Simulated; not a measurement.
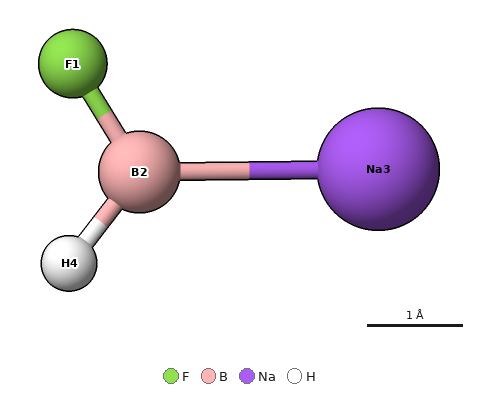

The structure (ball-and-stick view, seen on its broad side; atoms are numbered from 1 in the order of the input). Sticks mark near contacts. Bond lengths as drawn: B–F 1.34 Å, B–H 1.23 Å and B–Na 2.53 Å.

# Single-point calculation, with input and output: NaBHF

NaBHF, SMILES F[BH][Na], computed with RKS PBE-D4/def2-TZVPP.

The geometry is a minimum found at another level. The geometry comes from this level: PBE0-D4/def2-TZVP.

## Input file
```yaml
crystal:
  periodic: [false, false, false]
  atoms:
    - {symbol: F, position_ang: [-0.261378, 1.004695, -1.022804]}
    - {symbol: B, position_ang: [-0.249723, 0.112388, -0.023845]}
    - {symbol: Na, position_ang: [1.861540, -1.156847, 0.536450]}
    - {symbol: H, position_ang: [-1.350439, 0.039764, 0.510198]}
basis:
  gaussian: {orbitals: def2-TZVPP}
hamiltonian: {xc: pbe, dispersion: d4}
```

Run on 2 threads of Arm Neoverse V1, 23 GiB of memory available, shared host.

Run as:
```bash
dft run in.yaml --threads 2 --pin off --events-out ev --progress --plain --max-ram 4352MiB
```

## What the program printed
```
Functional definition: PBE
  name "PBE"
  cite "Perdew, Burke & Ernzerhof, Phys. Rev. Lett. 77, 3865 (1996) doi:10.1103/PhysRevLett.77.3865"
  parent pbe
  parameter kappa = 0.804
  parameter beta = 0.06672455060314922
  exchange = pbe_x(kappa = kappa, mu = beta*pi^2/3)
  correlation = pbe_c(beta = beta)
661 factors; their error is unknown
mean field evaluation 1: about -7815.8974 eV, gradient 3.7e1 eV
mean field evaluation 2: about -7799.3556 eV, gradient 7.8e1 eV
mean field evaluation 4: about -7819.6789 eV, gradient 8.8e0 eV
mean field evaluation 8: about -7819.9397 eV, gradient 1.2e-1 eV
mean field evaluation 16: about -7819.9293 eV, gradient 3.4e-5 eV
mean field -7819.92929790 eV, -287.3771011592 hartree, gradient 3.4e-5 eV, S^2 0.000000; 0 other end points of the search recorded, 0 dependent functions left out
reference -7819.92933542 eV, -287.3771025383 hartree; 13, 13 occupied and 95, 95 virtual orbitals, 661 factors
Total energy: -7819.96885555 eV, -287.3785548760 hartree
```

## Summary

- outcome: converged
- total energy: −7819.9689 eV
- mean-field energy: −7819.9293 eV
- dispersion energy: −0.0395 eV
- SCF solution under orbital rotations: stable
- wall time: 1.1 s (CPU time 1.9 s)
- peak memory: 0.11 GiB
